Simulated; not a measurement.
# SrFe₄Sb₁₂: crystal structure

SrFe₄Sb₁₂, cubic, space group Im3̄ (No. 204), with a = 9.099 Å. The picture shows the structure after relaxing cell and atoms with PBE with D3(BJ) dispersion.

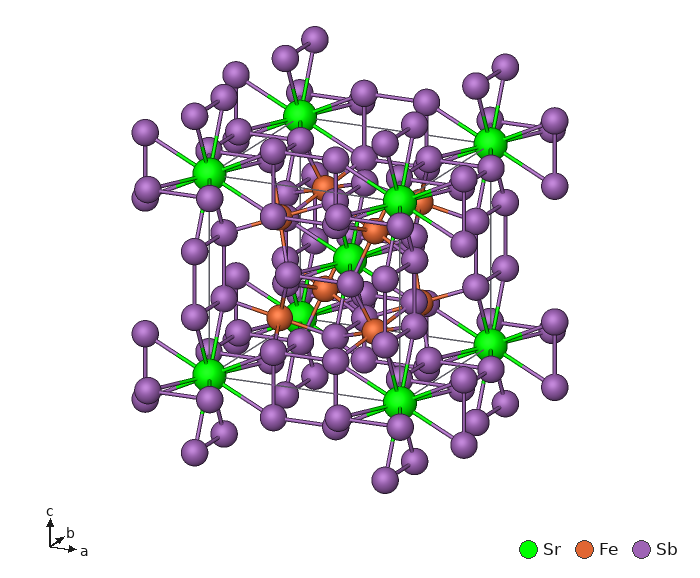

The frame is the conventional cell. Atoms beyond the cell are drawn where they complete the neighbours of those inside.

Around each Sr lie twelve Sb, at the corners of a distorted icosahedron, 3.40 Å away. Each Fe has six Sb neighbours, 2.54 Å away, at the corners of an octahedron. No two SrSb₁₂ icosahedra have an atom in common. The FeSb₆ octahedra share corners with one another. Each Sb is bound to two Fe, two Sb and one Sr. Taken together, the bonds run through the whole crystal in three dimensions.

With 2 formula units in a cell of 753.3 Å³ the density is 7.81 g/cm³.

Run time: 3.8 min on 8 threads of Arm Neoverse V2, shared host (cell relaxation, PBE+D3(BJ), spin-polarised, SrFe4Sb12, 17 atoms, k-mesh 6×6×6, cutoff 420 eV).
